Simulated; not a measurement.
# Neighbours in HfS₂, shell by shell

HfS₂ in the trigonal space group P3̄m1, with a = 3.548 Å and c = 5.575 Å. Cell and atoms were relaxed with PBEsol with D3(BJ) dispersion.

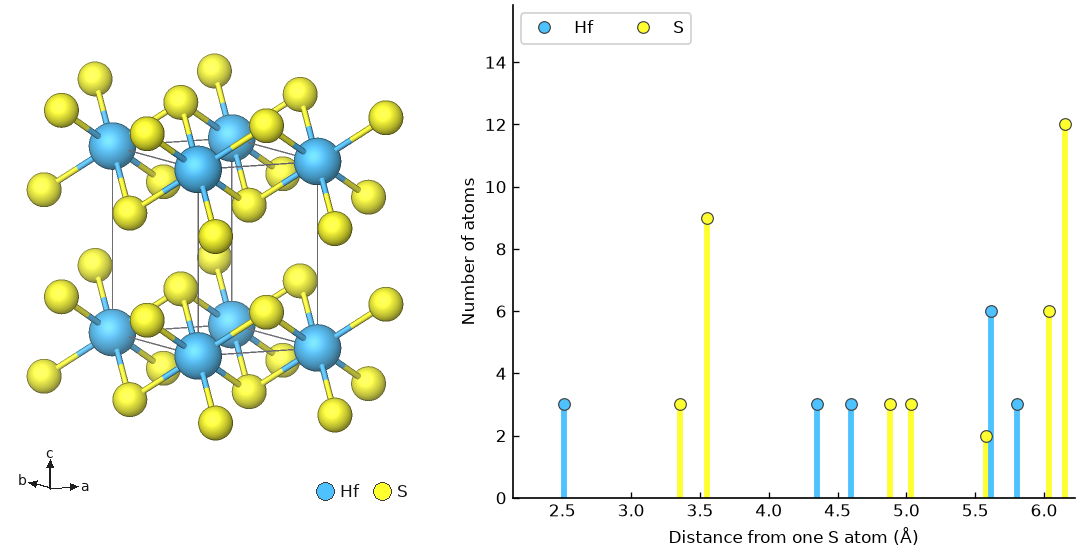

Counting outward from one S, the atoms come in shells: 3 Hf at 2.52 Å, 3 S at 3.35 Å, 9 S at 3.55 Å and 3 Hf at 4.35 Å. A pair distribution function has its peaks at these distances, each broadened by the atoms' motion. The nearest other S atoms lie 3.35 Å away, 1.33 times as far as the first shell.

| distance (Å) | element | atoms |
| --- | --- | --- |
| 2.516 | Hf | 3 |
| 3.353 | S | 3 |
| 3.555 | S | 9 |
| 4.350 | Hf | 3 |
| 4.597 | Hf | 3 |
| 4.882 | S | 3 |
| 5.031 | S | 3 |
| 5.575 | S | 2 |
| 5.613 | Hf | 6 |
| 5.807 | Hf | 3 |
| 6.035 | S | 6 |
| 6.151 | S | 12 |

Measured cost: 10 s on 8 threads of Arm Neoverse V1, shared host (cell relaxation, PBEsol+D3(BJ), HfS2, 3 atoms, k-mesh 9×9×4, cutoff 600 eV).
